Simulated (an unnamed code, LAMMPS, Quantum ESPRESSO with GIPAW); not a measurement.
# NMR parameters of a model of aluminoborate glass, Al2B8Ca2Li4O19, part 3 of 3

LAMMPS, the unnamed code and Quantum ESPRESSO with GIPAW; PBE.

So far. Step 3 (Electric field gradients): The largest coupling is 7.2 MHz, on O27 (bridging B-O-B).

**5. Shieldings**

Level of this step: DFT, PBE, plane-wave PAW (pslibrary 1.0.0 recipes), scalar-relativistic, GIPAW shieldings (Quantum ESPRESSO with GIPAW).

A weak, long-wave magnetic field induces currents, and the field that they make at each nucleus is its shielding.

The input, nmr.in:

```
&inputgipaw
  job = 'nmr'
  prefix = 'x'
  tmp_dir = './tmp/'
  restart_mode = 'from_scratch'
  verbosity = 'low'
  q_gipaw = 0.01
  spline_ps = .true.
  conv_threshold = 1.0d-12
  use_nmr_macroscopic_shape = .true.
  pawproj(1) = .true.
  pawproj(2) = .true.
  pawproj(3) = .true.
  pawproj(4) = .true.
  pawproj(5) = .true.
/
```

The run is started by

```console
$ mpirun -np 4 gipaw.x -in nmr.in > nmr.out
```

Output:

```text
[banner, memory and clock lines left out]
[a note of our patched build left out]

     Parallelizing q-star over 1 images

     IMPORTANT: XC functional enforced from input :
     Exchange-correlation= PBE
                           (   1   4   3   4   0   0   0)
     Any further DFT definition will be discarded
     Please, verify this is what you really want

     Check: negative core charge=   -0.000004

     negative rho (up, down):  1.384E-04 0.000E+00
[...]
projs nearly linearly dependent: l=0  n1,n2= 1, 2  s=  0.99170024
[...]
alpha_pv=     86.4978 eV

     spline_ps is .false., expect some extrapolation errors

     q-space interpolation up to    60.00 Rydberg

     GIPAW job: nmr
     NMR macroscopic correction: yes
             0.6667          0.0000          0.0000
             0.0000          0.6667          0.0000
             0.0000          0.0000          0.6667
[...]
Computing the magnetic susceptibility     isolve=0    ethr=  0.1000E-11
     Starting from scratch
     k-point #    1 of     1      pool #  1

     End of magnetic susceptibility calculation

     f-sum rule (1st term):
          -162.8249          0.1262          0.0688
             0.1128       -162.8077          0.1088
             0.0652          0.1121       -162.8225

     f-sum rule (2nd term):
            -3.5612          0.0026         -0.0021
             0.0016         -3.5369         -0.0100
            -0.0014         -0.0103         -3.5447

     f-sum rule (should be  -166.3635):
          -166.3861          0.1288          0.0667
             0.1144       -166.3446          0.0988
             0.0638          0.1018       -166.3672

[... susceptibilities left out ...]
     Contributions to the NMR chemical shifts: -------------------------------

     Macroscopic shape contribution in ppm:                    7.72
             7.6037          0.0065          0.0155
             0.0264          7.7710          0.0124
            -0.0041          0.0099          7.7716

     Core contribution in ppm:

     Atom  1  Al  pos: (  0.946264  0.424086  0.422497)  core sigma:         766.76
     Atom  2  Al  pos: (  0.664833  0.964933  0.911321)  core sigma:         766.76
     Atom  3  B   pos: (  0.355266  0.697105  0.780956)  core sigma:         165.26
     Atom  4  B   pos: (  0.029451  0.734994  0.950954)  core sigma:         165.26
     Atom  5  B   pos: (  0.037890  0.803429  0.317301)  core sigma:         165.26
     Atom  6  B   pos: (  0.606675  0.934487  0.315829)  core sigma:         165.26
     Atom  7  B   pos: (  0.318743  0.405743  0.542890)  core sigma:         165.26
     Atom  8  B   pos: (  0.481877  0.585649  0.265209)  core sigma:         165.26
     Atom  9  B   pos: (  0.620530  0.199228  0.582843)  core sigma:         165.26
     Atom 10  B   pos: (  0.042990  0.365503  0.045580)  core sigma:         165.26
     Atom 11  Ca  pos: (  0.187163  0.074798  0.694045)  core sigma:        1265.05
     Atom 12  Ca  pos: (  0.707942  0.525277  0.812614)  core sigma:        1265.05
     Atom 13  Li  pos: (  0.394273  0.357865  0.952110)  core sigma:           0.00
     Atom 14  Li  pos: (  0.670753  0.281342  0.229322)  core sigma:           0.00
     Atom 15  Li  pos: (  0.121702  0.086498  0.197487)  core sigma:           0.00
     Atom 16  Li  pos: (  0.864181  0.859862  0.571013)  core sigma:           0.00
     Atom 17  O   pos: (  0.947695  0.308551  0.204537)  core sigma:         271.07
     Atom 18  O   pos: (  0.619074  0.025607  0.146474)  core sigma:         271.07
     Atom 19  O   pos: (  0.392114  0.518880  0.716636)  core sigma:         271.07
     Atom 20  O   pos: (  0.342237  0.502430  0.367596)  core sigma:         271.07
     Atom 21  O   pos: (  0.658477  0.176753  0.787486)  core sigma:         271.07
[...]
Atom 35  O   pos: (  0.867002  0.828719  0.862340)  core sigma:         271.07

     Bare contribution in ppm:

[...]
B      10    anisotropy:     25.45    eta:    0.8728
[...]
Atom 11  Ca  pos: (  0.187163  0.074798  0.694045)  Total sigma:        1071.03
[...]
Ca     11    anisotropy:    -95.39    eta:    0.3245
[...]
Atom 12  Ca  pos: (  0.707942  0.525277  0.812614)  Total sigma:        1079.97
[...]
Ca     12    anisotropy:    -67.81    eta:    0.3566
[...]
Atom 13  Li  pos: (  0.394273  0.357865  0.952110)  Total sigma:          87.84
[...]
Li     13    anisotropy:     12.17    eta:    0.5506
[...]
Atom 14  Li  pos: (  0.670753  0.281342  0.229322)  Total sigma:          88.54
[...]
Li     14    anisotropy:      5.33    eta:    0.6498
[...]
Atom 15  Li  pos: (  0.121702  0.086498  0.197487)  Total sigma:          87.75
[...]
Li     15    anisotropy:     11.29    eta:    0.6413
[...]
Atom 16  Li  pos: (  0.864181  0.859862  0.571013)  Total sigma:          87.84
[...]
Atom 17  O   pos: (  0.947695  0.308551  0.204537)  Total sigma:         193.75
[...]
O      17    anisotropy:   -100.55    eta:    0.5851
[...]
Atom 18  O   pos: (  0.619074  0.025607  0.146474)  Total sigma:         198.90
[...]
O      18    anisotropy:   -125.74    eta:    0.2201
[...]
Atom 19  O   pos: (  0.392114  0.518880  0.716636)  Total sigma:         156.83
[...]
O      19    anisotropy:    101.99    eta:    0.9218
[...]
Atom 20  O   pos: (  0.342237  0.502430  0.367596)  Total sigma:         162.14
[...]
O      20    anisotropy:    -85.19    eta:    0.5025
[...]
Atom 21  O   pos: (  0.658477  0.176753  0.787486)  Total sigma:         185.04
[...]
O      21    anisotropy:     52.84    eta:    0.6282
[...]
Atom 22  O   pos: (  0.170053  0.244209  0.976535)  Total sigma:         138.99
[...]
O      22    anisotropy:   -171.74    eta:    0.8805
[...]
Atom 23  O   pos: (  0.082984  0.951264  0.426674)  Total sigma:         127.63
[...]
O      23    anisotropy:   -172.67    eta:    0.7604
[...]
Atom 24  O   pos: (  0.729502  0.359432  0.516645)  Total sigma:         183.56
[...]
O      24    anisotropy:     49.34    eta:    0.3693
[...]
Atom 25  O   pos: (  0.670748  0.020948  0.477545)  Total sigma:         172.99
[...]
O      25    anisotropy:   -104.91    eta:    0.8275
[...]
Atom 26  O   pos: (  0.538586  0.758739  0.332663)  Total sigma:         145.96
[...]
O      26    anisotropy:   -143.13    eta:    0.6433
[...]
Atom 27  O   pos: ( -0.010845  0.532434  0.963455)  Total sigma:         151.85
[...]
O      27    anisotropy:    101.45    eta:    0.0332
[...]
Atom 28  O   pos: (  0.125128  0.361178  0.570432)  Total sigma:         176.83
[...]
O      28    anisotropy:     50.77    eta:    0.8664
[...]
Atom 29  O   pos: (  0.931499  0.664484  0.395154)  Total sigma:         193.06
[...]
O      29    anisotropy:   -120.33    eta:    0.7340
[...]
Atom 30  O   pos: (  0.553297  0.499562  0.111112)  Total sigma:         150.28
[...]
O      30    anisotropy:   -155.88    eta:    0.4590
[...]
Atom 31  O   pos: (  0.422228  0.227673  0.553405)  Total sigma:         141.28
[...]
O      31    anisotropy:    -68.58    eta:    0.4141
[...]
Atom 32  O   pos: (  0.080604  0.819249  0.128713)  Total sigma:         174.70
[...]
O      32    anisotropy:    -92.19    eta:    0.4868
[...]
Atom 33  O   pos: (  0.506731  0.807882  0.808005)  Total sigma:         154.34
[...]
O      33    anisotropy:    119.40    eta:    0.8588
[...]
Atom 34  O   pos: (  0.183429  0.767532  0.817827)  Total sigma:         134.08
[...]
O      34    anisotropy:     98.30    eta:    0.7521
[...]
Atom 35  O   pos: (  0.867002  0.828719  0.862340)  Total sigma:         187.99
[...]
O      35    anisotropy:    -29.12    eta:    0.6950
[...]
```

This build of gipaw.x prints that it isn't audited and that its numbers are no references by themselves.

The f-sum rule, a check on cutoff and mesh, is missed by at most 0.023 electrons on its diagonal, or 6.5e-4 an atom. Its off-diagonal terms don't vanish on a single k-point.

**6. Sites, surroundings and shifts**

To read the numbers as a spectroscopist would, each atom is sorted by its first and second neighbours.

Reference lines, from the same functional and files: 27Al: δ = (560.1 − σ) / 0.902, zero at aqueous Al3+, fitted to 7 measured sites in Al2O3, Al2PO4(OH)3, Al2SiO5, AlOOH, AlPO4 and Na2Al2B2O7, with a scatter of 4.1 ppm (standard error over the points kept); 11B: δ = (94.1 − σ) / 0.982, zero at BF3·OEt2, fitted to 4 measured sites in BN, Ca(BH4)2, CaB2Si2O8 and Na2Al2B2O7, with a scatter of 0.18 ppm (standard error over the points kept); 7Li: δ = (88.01 − σ), zero at aqueous Li+, fitted to 7 measured sites in Li2CO3, Li2O, Li2S, Li2Si2O5, Li3PO4, LiF and SrLi2SiO4, with a scatter of 0.55 ppm (standard error over the points kept). Those crystals were relaxed in atoms and cell by the unnamed code on the PAW set used for this model (soft_2). The σ that goes into the lines is σ_iso plus the shape term of a spherical sample, 7.7 ppm here. No line is used for 43Ca: fewer than four measured compounds were at hand. NaBH4 (an ordered model of a disordered phase, 8 ppm off the line) was left out of the boron fit.

The shape term of the log (7.72 ppm) is taken off the shieldings. Neighbours count within bond cut-offs, each next neighbour once, also across a shared edge; Qn counts bridges to any network cation, and angles are those at anions between two network cations; modifiers count anions within a fixed reach (Li 2.6, Na and Ca 3.0, Sr 3.2, Ba 3.4, K 3.45 Å to O), and bonds to H stay out of an anion's mean; (×n) marks like atoms. Qn is a tetrahedron with n bridging anions; a number in brackets is a coordination number. C_Q is for 27Al, 11B, 7Li, 17O and 43Ca.

```
atom      surroundings          further  mean bond (Å)  bridge angle (°)  σ_iso (ppm)  span (ppm)  δ_iso (ppm)  C_Q (MHz)   η_Q
 Al1             Al[4]         next 4 B          1.755               133        490.8        26.8         68.3      -5.54  0.72
 Al2             Al[4]         next 4 B          1.777               142        496.2        43.4         62.3       4.67  0.69
  B3              B[3]   next 1 Al, 2 B          1.374               144         71.9         4.3         14.7       2.63  0.02
  B4              B[4]   next 1 Al, 3 B          1.484               141         87.9         5.9         -1.6       0.43  0.44
  B5              B[3]   next 1 Al, 1 B          1.381               138         71.2        23.7         15.5       2.36  0.35
  B6              B[3]   next 1 Al, 2 B          1.384               142         73.6         7.3         13.0       2.42  0.10
  B7              B[4]   next 1 Al, 3 B          1.492               131         87.5        10.1         -1.1       0.87  0.58
  B8              B[3]         next 2 B          1.385               147         73.7        35.4         12.9       2.49  0.37
  B9              B[4]   next 2 Al, 2 B          1.494               133         85.2         6.0          1.2       0.56  0.54
 B10              B[3]   next 1 Al, 1 B          1.384               135         67.6        32.9         19.1       2.65  0.33
Ca11             Ca[5]                -          2.313                 -         1063         106            -      -5.81  0.26
Ca12             Ca[7]                -          2.442                 -         1072          76            -      -3.67  0.96
Li13             Li[4]                -          2.096                 -        80.12        14.5         0.17      0.296  0.87
Li14             Li[5]                -          2.148                 -        80.83         6.4        -0.53      0.155  0.85
Li15             Li[4]                -          1.992                 -        80.03        13.6         0.26     -0.276  0.94
Li16             Li[4]                -          2.000                 -        80.13         6.9         0.17     -0.137  0.79
 O17   bridging Al-O-B        near 2 Li          1.587               126        186.0           -            -       4.37  0.87
 O18   bridging Al-O-B        near 1 Li          1.584               137        191.2           -            -      -4.73  0.70
 O19    bridging B-O-B  near 1 Ca, 1 Li          1.488               132        149.1           -            -      -5.85  0.93
 O20    bridging B-O-B                -          1.418               139        154.4           -            -      -6.93  0.78
 O21   bridging Al-O-B  near 1 Ca, 1 Li          1.638               126        177.3           -            -      -4.37  0.55
 O22  non-bridging B-O  near 1 Ca, 2 Li          1.360                 -        131.3           -            -       4.47  0.59
 O23  non-bridging B-O  near 1 Ca, 2 Li          1.364                 -        119.9           -            -      -3.26  0.99
 O24   bridging Al-O-B  near 1 Ca, 1 Li          1.620               143        175.8           -            -      -5.03  0.30
 O25    bridging B-O-B        near 2 Li          1.467               135        165.3           -            -      -6.91  0.75
 O26    bridging B-O-B                -          1.381               154        138.2           -            -      -7.05  0.57
 O27    bridging B-O-B        near 1 Ca          1.443               145        144.1           -            -      -7.23  0.86
 O28   bridging Al-O-B        near 1 Ca          1.589               125        169.1           -            -      -4.89  0.34
 O29   bridging Al-O-B        near 1 Li          1.563               137        185.3           -            -      -4.61  0.77
 O30  non-bridging B-O  near 1 Ca, 2 Li          1.372                 -        142.6           -            -       4.40  0.80
 O31    bridging B-O-B        near 1 Ca          1.472               128        133.6           -            -      -6.05  0.55
 O32    bridging B-O-B        near 1 Li          1.431               140        167.0           -            -      -6.60  0.06
 O33   bridging Al-O-B        near 1 Ca          1.568               161        146.6           -            -      -4.63  0.73
 O34    bridging B-O-B        near 1 Ca          1.425               138        126.4           -            -      -6.57  0.85
 O35   bridging Al-O-B  near 1 Ca, 1 Li          1.643               143        180.3           -            -      -4.79  0.24
```

Gathered by surroundings (P_Q = |C_Q| (1 + η²/3)^½):

| nucleus | surroundings | atoms | scale | mean (ppm) | range (ppm) | mean P_Q (MHz) |
| --- | --- | --- | --- | --- | --- | --- |
| 27Al | Al[4] | 2 | δ_iso | 65.3 | 62.3 to 68.3 | 5.51 |
| 11B | B[3] | 5 | δ_iso | 15.0 | 12.9 to 19.1 | 2.54 |
| 11B | B[4] | 3 | δ_iso | -0.5 | -1.6 to 1.2 | 0.65 |
| 7Li | Li[4] | 3 | δ_iso | 0.20 | 0.17 to 0.26 | 0.265 |
| 7Li | Li[5] | 1 | δ_iso | -0.53 | - | 0.173 |
| 17O | non-bridging B-O | 3 | σ_iso | 131.2 | 119.9 to 142.6 | 4.44 |
| 17O | bridging B-O-B | 8 | σ_iso | 147.3 | 126.4 to 167.0 | 7.20 |
| 17O | bridging Al-O-B | 8 | σ_iso | 176.5 | 146.6 to 191.2 | 4.95 |
| 43Ca | Ca[5] | 1 | σ_iso | 1063 | - | 5.88 |
| 43Ca | Ca[7] | 1 | σ_iso | 1072 | - | 4.20 |

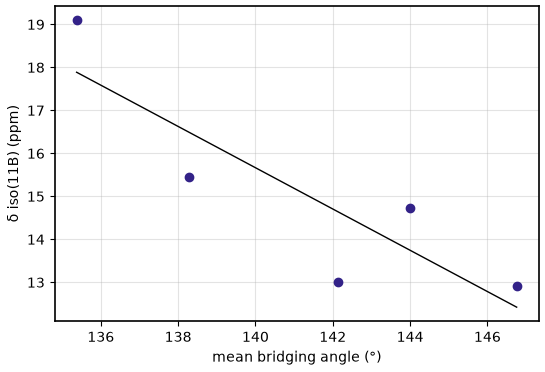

δ_iso of the B[3] sites against their mean bridging angle, with a straight-line fit.

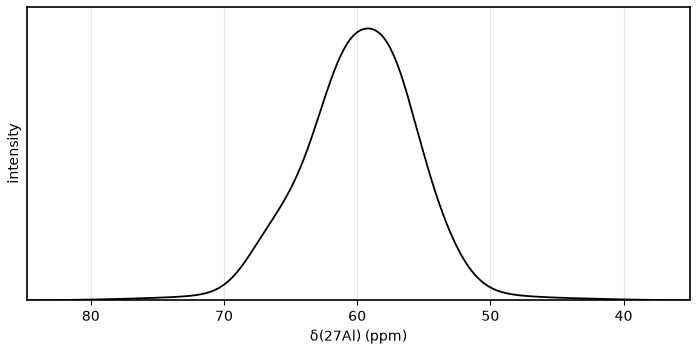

Simulated spectrum: 27Al fast MAS, 16.4 T (182.1 MHz), central transition to second order, lines broadened by 4 ppm; rigid lattice, with dipolar and J couplings and satellite transitions left out. Well-separated maxima, weaker and overlapping ones left out (ppm: height): 59.1: 1.00.

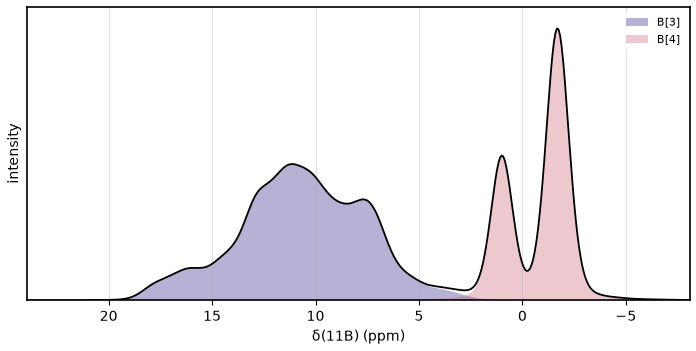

Simulated spectrum: 11B fast MAS, 14.1 T (192.6 MHz), central transition to second order, lines broadened by 1.2 ppm; rigid lattice, with dipolar and J couplings and satellite transitions left out. Well-separated maxima, weaker and overlapping ones left out (ppm: height): 11.1: 0.50, 1.0: 0.53, -1.7: 1.00.

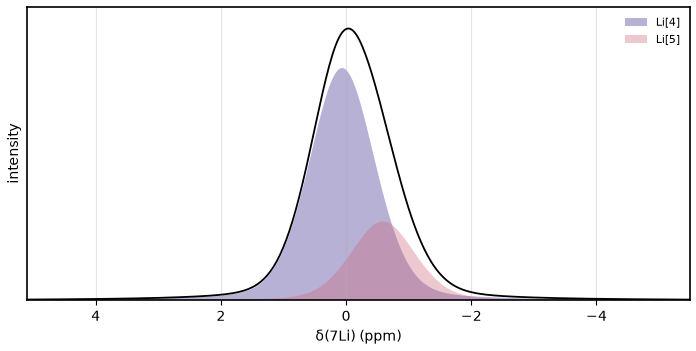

Simulated spectrum: 7Li fast MAS, 7.05 T (116.7 MHz), central transition to second order, lines broadened by 1.2 ppm; rigid lattice, with dipolar and J couplings and satellite transitions left out. Well-separated maxima, weaker and overlapping ones left out (ppm: height): -0.03: 1.00.

**7. What the settings change**

One setting is changed on the same model to see how far the values hang on it.

Mean and r.m.s. change of σ_iso (ppm) by element against the run above.

```csv
run,Al mean,Al r.m.s.,B mean,B r.m.s.,Li mean,Li r.m.s.,O mean,O r.m.s.,Ca mean,Ca r.m.s.
cutoff 45 Ry,+0.0,0.0,-0.1,0.1,+0.0,0.0,-0.3,0.3,-5.3,5.3
```

**8. Beside measured glasses**

The compositions differ from the model's, so these are comparisons of like units and no test of the model as a whole.

```csv
nucleus,unit,quantity,"model, mean",atoms,measured,in,source
11B,B[4],δ_iso,-0.5 ppm,3,0 ppm,"magnesium, lithium, and sodium aluminoborate glasses",“Structural Dependence of Chemical Durability in Modified Aluminoborate Glasses” (2018; arxiv:1805.05191)
```

**9. Summary of results**

```
non-bridging anions per network cation : 0.30
share of four-coordinate boron         : 3 of 8
27Al, Al with 4 neighbours             : 2 atoms, mean δ_iso 65.3 ppm, mean P_Q 5.51 MHz
11B, B with 3 neighbours               : 5 atoms, mean δ_iso 15.0 ppm, mean P_Q 2.54 MHz
11B, B with 4 neighbours               : 3 atoms, mean δ_iso -0.5 ppm, mean P_Q 0.65 MHz
7Li, Li with 4 neighbours              : 3 atoms, mean δ_iso 0.20 ppm, mean P_Q 0.27 MHz
7Li, Li with 5 neighbours              : 1 atom, mean δ_iso -0.53 ppm, mean P_Q 0.17 MHz
17O, non-bridging B-O                  : 3 atoms, mean σ_iso 131.2 ppm, mean P_Q 4.44 MHz
17O, bridging B-O-B                    : 8 atoms, mean σ_iso 147.3 ppm, mean P_Q 7.20 MHz
17O, bridging Al-O-B                   : 8 atoms, mean σ_iso 176.5 ppm, mean P_Q 4.95 MHz
43Ca, Ca with 5 neighbours             : 1 atom, mean σ_iso 1063 ppm, mean P_Q 5.88 MHz
43Ca, Ca with 7 neighbours             : 1 atom, mean σ_iso 1072 ppm, mean P_Q 4.20 MHz
```

**Reading.** The 35 atoms fall into 10 classes of surroundings; 27Al covers δ_iso 62.3 to 68.3 ppm over Al[4]. Higher coordination shields B: the mean shift drops by 16 ppm for each further neighbour. Planar BO3 has the far larger coupling (P_Q 2.5 against 0.6 MHz), which broadens its line and pulls it towards the narrow BO4 line, the more so the weaker the magnet. Non-bridging oxygens have smaller couplings than bridging ones (mean P_Q 4.4 against 6.1 MHz), as their bonds to the modifiers are more ionic. Over the 5 sites of class B[3], δ_iso falls with the mean bridging angle, by 0.48 ppm for each degree (correlation -0.86; few points, so a rough guide). The cell shrank by 2.1 % in volume. With cutoff 45 Ry the shieldings of Ca move most, by 5.3 ppm r.m.s. The model's mean 11B shift in B[4] lies 0.5 ppm from the measured value. Not shown: 1 further run without a result: gipaw.x (a density cutoff of four times the waves' on PAW files) reached its time limit. A cell this small, quenched at 20 K/ps, samples local units but gives no reliable shares of them. Strain and the lack of motion tend to raise the couplings of tetrahedral and modifier sites above measured ones. The cell's shape was held, which leaves principal stresses that differ by up to 7.8 GPa. In tests on four oxide crystals this set-up gave field gradients 4 to 9 % above those of a second PAW code at oxygen, and 6 % below at Al in corundum. Semilocal functionals place the empty d states of Ca too low, which deshields neighbouring O and F too much. The response used a single k-point, (¼, ¼, ¼). In tests on three oxide cells of about 25 atoms that left errors of 1 to 3.5 ppm on Si and Al, under 1 ppm on B, Li and H and 5 to 12 ppm on O (r.m.s., against a shifted 2×2×2 mesh); other nuclei were not tested. Spans missed by up to 10 ppm on Si and Al and by tens of ppm on O, so none are given for anions.

[Banner, clock, file and message-heading lines were taken out of the pw.x and gipaw.x logs.]

[Logs are printed without paths, hosts, clocks, repeated set-up lines and the standing remarks that a program may print on its own settings, such as how far it seeks lower states.]

[Hosts, paths, dates, database ids (printed as entryN), source tags and the programs' standing remarks are cut or masked in the printed files.]

[Where a shifted k mesh is named, it is that of the shielding runs; field gradients and relaxations by the unnamed code can have run on the unshifted mesh.]

[This study's Quantum ESPRESSO runs used a patched development version (8.0dev).]
